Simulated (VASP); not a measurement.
# Structure of RhTe

RhTe, hexagonal, space group P6₃/mmc (No. 194), a = 3.966 Å and c = 5.541 Å. Cell and atoms were relaxed with PBEsol with D3(BJ) dispersion in VASP.

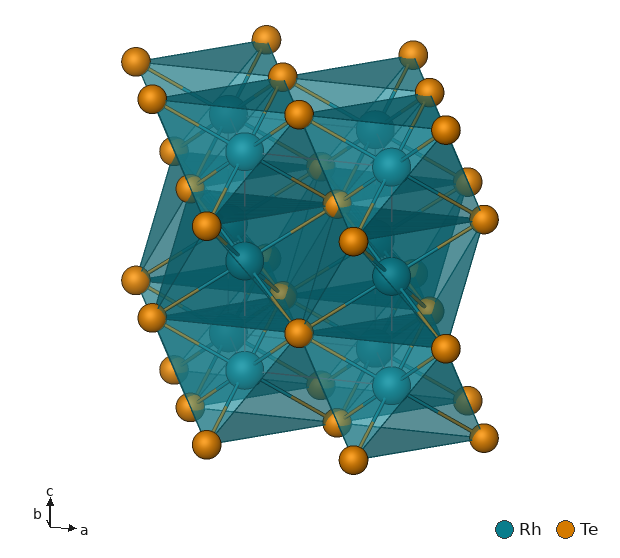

The Rh atoms sit inside the shaded polyhedra. The frame is the conventional cell. Atoms beyond the cell are drawn where they complete the neighbours of those inside.

Around each Rh lie six Te, at the corners of a distorted octahedron, 2.68 Å away. The RhTe₆ octahedra share faces, edges and corners with one another. Each Te is bound to six Rh. The bonds link all atoms into one three-dimensional net.

The conventional cell holds 2 formula units in 75.5 Å³, which makes a density of 10.14 g/cm³.

Cost of the run (VASP, cell relaxation, PBEsol+D3(BJ), TeRh, 4 atoms, k-mesh 12×12×6, cutoff 450 eV): 2.2 min of wall time on 8 MPI ranks of Intel Xeon Platinum 8259CL at 2.50GHz (Skylake/Cascade Lake), shared host.
